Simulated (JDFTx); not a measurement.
Band-structure run, with input and output: ZnO

The run: band-structure run of ZnO (4 atoms in the cell). Method and program: Kohn-Sham DFT of a periodic cell, r2SCAN, SG15-PBE-1.2, no spin polarisation (JDFTx 1.7.0 (patched build)).

The structure derives from an entry of the Crystallography Open Database.

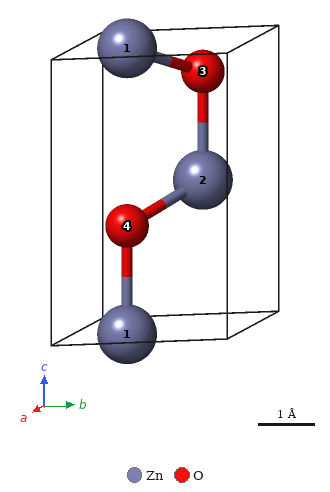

Figure 1. The input geometry (ball-and-stick view of the cell of the calculation, seen slightly off an axis; atoms are numbered from 1 in the order of the input). An atom can appear more than once, as a periodic image.

Input:
```
lattice \
    3.2493080000    -1.6246540000     0.0000000000 \
    0.0000000000     2.8139832727     0.0000000000 \
    0.0000000000     0.0000000000     5.2057090000
latt-scale 1.889726124626 1.889726124626 1.889726124626
coords-type Lattice
ion Zn     0.6666666667     0.3333333333     0.0000000000 1
ion Zn     0.3333333333     0.6666666667     0.5000000000 1
ion O      0.3333333333     0.6666666667     0.8790100000 1
ion O      0.6666666667     0.3333333333     0.3790100000 1

ion-species pseudo/Zn.upf
ion-species pseudo/O.upf
elec-cutoff 50 400
elec-ex-corr mgga-x-r2scan mgga-c-r2scan
elec-smearing Fermi 0.0018374661
elec-n-bands 34
electronic-minimize nIterations 30 energyDiffThreshold 1e-06
davidson-band-ratio 1.3
forces-output-coords Cartesian
include path.kpoints
symmetries none
fix-electron-density run.$VAR

dump-name bands.$VAR
dump End Ecomponents EigStats BandEigs Kpoints Forces
```

File path.kpoints:
```
kpoint +0.0000000000 +0.0000000000 +0.0000000000 0.020000000000
kpoint +0.0833333333 +0.0000000000 +0.0000000000 0.020000000000
kpoint +0.1666666667 +0.0000000000 +0.0000000000 0.020000000000
kpoint +0.2500000000 +0.0000000000 +0.0000000000 0.020000000000
kpoint +0.3333333333 +0.0000000000 +0.0000000000 0.020000000000
kpoint +0.4166666667 +0.0000000000 +0.0000000000 0.020000000000
kpoint +0.5000000000 +0.0000000000 +0.0000000000 0.020000000000
kpoint +0.4444444444 +0.1111111111 +0.0000000000 0.020000000000
kpoint +0.3888888889 +0.2222222222 +0.0000000000 0.020000000000
kpoint +0.3333333333 +0.3333333333 +0.0000000000 0.020000000000
kpoint +0.2916666667 +0.2916666667 +0.0000000000 0.020000000000
kpoint +0.2500000000 +0.2500000000 +0.0000000000 0.020000000000
kpoint +0.2083333333 +0.2083333333 +0.0000000000 0.020000000000
kpoint +0.1666666667 +0.1666666667 +0.0000000000 0.020000000000
kpoint +0.1250000000 +0.1250000000 +0.0000000000 0.020000000000
kpoint +0.0833333333 +0.0833333333 +0.0000000000 0.020000000000
kpoint +0.0416666667 +0.0416666667 +0.0000000000 0.020000000000
kpoint +0.0000000000 +0.0000000000 +0.0000000000 0.020000000000
kpoint +0.0000000000 +0.0000000000 +0.1666666667 0.020000000000
kpoint +0.0000000000 +0.0000000000 +0.3333333333 0.020000000000
kpoint +0.0000000000 +0.0000000000 +0.5000000000 0.020000000000
kpoint +0.0714285714 +0.0000000000 +0.5000000000 0.020000000000
kpoint +0.1428571429 +0.0000000000 +0.5000000000 0.020000000000
kpoint +0.2142857143 +0.0000000000 +0.5000000000 0.020000000000
kpoint +0.2857142857 +0.0000000000 +0.5000000000 0.020000000000
kpoint +0.3571428571 +0.0000000000 +0.5000000000 0.020000000000
kpoint +0.4285714286 +0.0000000000 +0.5000000000 0.020000000000
kpoint +0.5000000000 +0.0000000000 +0.5000000000 0.020000000000
kpoint +0.4583333333 +0.0833333333 +0.5000000000 0.020000000000
kpoint +0.4166666667 +0.1666666667 +0.5000000000 0.020000000000
kpoint +0.3750000000 +0.2500000000 +0.5000000000 0.020000000000
kpoint +0.3333333333 +0.3333333333 +0.5000000000 0.020000000000
kpoint +0.2962962963 +0.2962962963 +0.5000000000 0.020000000000
kpoint +0.2592592593 +0.2592592593 +0.5000000000 0.020000000000
kpoint +0.2222222222 +0.2222222222 +0.5000000000 0.020000000000
kpoint +0.1851851852 +0.1851851852 +0.5000000000 0.020000000000
kpoint +0.1481481481 +0.1481481481 +0.5000000000 0.020000000000
kpoint +0.1111111111 +0.1111111111 +0.5000000000 0.020000000000
kpoint +0.0740740741 +0.0740740741 +0.5000000000 0.020000000000
kpoint +0.0370370370 +0.0370370370 +0.5000000000 0.020000000000
kpoint +0.0000000000 +0.0000000000 +0.5000000000 0.020000000000
kpoint +0.5000000000 +0.0000000000 +0.5000000000 0.020000000000
kpoint +0.5000000000 +0.0000000000 +0.3333333333 0.020000000000
kpoint +0.5000000000 +0.0000000000 +0.1666666667 0.020000000000
kpoint +0.5000000000 +0.0000000000 +0.0000000000 0.020000000000
kpoint +0.3333333333 +0.3333333333 +0.0000000000 0.020000000000
kpoint +0.3333333333 +0.3333333333 +0.1250000000 0.020000000000
kpoint +0.3333333333 +0.3333333333 +0.2500000000 0.020000000000
kpoint +0.3333333333 +0.3333333333 +0.3750000000 0.020000000000
kpoint +0.3333333333 +0.3333333333 +0.5000000000 0.020000000000
```

Machine: 1 thread of Arm Neoverse V1, 24 GiB of memory available, shared host.

Launch command:
```bash
jdftx -c 1 -i bands.in -o bands.out
```

What the program printed:
```
*************** JDFTx 1.7.0 (patched build) ***************

Input parsed successfully to the following command list (including defaults):
[... the input with its defaults ...]

---------- Initializing the Grid ----------
R =
[       6.1403     -3.07015            0  ]
[            0      5.31766            0  ]
[            0            0      9.83736  ]
unit cell volume = 321.21
G =
[    1.02327   0.590785         -0  ]
[          0    1.18157          0  ]
[          0         -0   0.638706  ]
Minimum fftbox size, Smin = [  56  56  92  ]
Chosen fftbox size, S = [  56  56  96  ]

---------- Initializing tighter grid for wavefunction operations ----------
R =
[       6.1403     -3.07015            0  ]
[            0      5.31766            0  ]
[            0            0      9.83736  ]
unit cell volume = 321.21
G =
[    1.02327   0.590785         -0  ]
[          0    1.18157          0  ]
[          0         -0   0.638706  ]
Minimum fftbox size, Smin = [  40  40  64  ]
Chosen fftbox size, S = [  40  40  64  ]

---------- Exchange Correlation functional ----------
Initialized LibXC exchange functional 'Re-regularized SCAN exchange by Furness et al'
Initialized LibXC correlation functional 'Re-regularized SCAN correlation by Furness et al'

---------- Setting up pseudopotentials ----------
Width of ionic core gaussian charges (only for fluid interactions / plotting) set to 0

Reading pseudopotential file 'pseudo/Zn.upf':
  'Zn' pseudopotential, 'PBE' functional
  Generated using ONCVPSP code by D. R. Hamann
  20 valence electrons, 0 orbitals, 6 projectors, 602 radial grid points, with lMax = 2
  Core radius for overlap checks: 1.85 bohrs.

Reading pseudopotential file 'pseudo/O.upf':
  'O' pseudopotential, 'PBE' functional
  Generated using ONCVPSP code by D. R. Hamann
  6 valence electrons, 0 orbitals, 4 projectors, 602 radial grid points, with lMax = 1
  Core radius for overlap checks: 1.29 bohrs.

Initialized 2 species with 4 total atoms.

Folded 50 k-points by 1x1x1 to 50 k-points.

---------- Setting up k-points, bands, fillings ----------
No reducable k-points.
Computing the number of bands and number of electrons
Calculating initial fillings.
nElectrons:  52.000000   nBands: 34   nStates: 50

----- Setting up reduced wavefunction bases (one per k-point) -----
average nbasis = 5423.200 , ideal nbasis = 5424.227

---------- Setting up ewald sum ----------
Optimum gaussian width for ewald sums = 2.168518 bohr.
Real space sum over 1089 unit cells with max indices [  5  5  4  ]
Reciprocal space sum over 2873 terms with max indices [  6  6  8  ]

---------- Allocating electronic variables ----------
Reading n from file 'run.n' ... done
Reading tau from file 'run.tau' ... done
Initializing wave functions:  (No orbitals for LCAO)  bandwidth-limited random numbers

----------- Band structure minimization -------------
Minimization will be done independently for each quantum number.

---- Minimization of quantum number:     0  [ +0.0000000 +0.0000000 +0.0000000 ]  0.040000000 ----
BandDavidson: Iter:   0  Eband: +1.051102161672918
BandDavidson: Iter:   1  Eband: +0.090879251799970  dEband: -9.602229e-01
BandDavidson: Iter:   2  Eband: -0.349483120837903  dEband: -4.403624e-01
BandDavidson: Iter:   3  Eband: -0.509288316155203  dEband: -1.598052e-01
[... 802 lines of inner loops ...]
BandDavidson: Iter:  11  Eband: -0.623632406068284  dEband: -3.166762e-06
BandDavidson: Iter:  12  Eband: -0.623633111809670  dEband: -7.057414e-07
BandDavidson: Converged (dEband<1.000000e-06)
	FillingsUpdate:  mu: +0.378802113  nElectrons: 52.000000

Dumping 'bands.eigStats' ...
	eMin: -4.317897 at state 17 ( [ +0.000000 +0.000000 +0.000000 ] spin 0 )
	HOMO: +0.354499 at state 0 ( [ +0.000000 +0.000000 +0.000000 ] spin 0 )
	mu  : +0.378802
	LUMO: +0.400963 at state 17 ( [ +0.000000 +0.000000 +0.000000 ] spin 0 )
	eMax: +0.972921 at state 48 ( [ +0.333333 +0.333333 +0.375000 ] spin 0 )
	HOMO-LUMO gap: +0.046464
	Optical gap  : +0.046464 at state 0 ( [ +0.000000 +0.000000 +0.000000 ] spin 0 )
Done!
```

Key numbers:

| quantity | value |
| --- | --- |
| outcome | converged |
| space group (tolerance 0.01 Å) | P6₃mc (186) |
| electrons treated | 52 |
| gap on the band path | 1.26 eV |
| wall time | 7.9 min |
| peak memory | 0.23 GiB |

Remarks:

Points of doubt noted for this run: coarse mesh; metagga forces on grid. The k-point mesh is coarse for a cell of this size, so the results may not be converged.
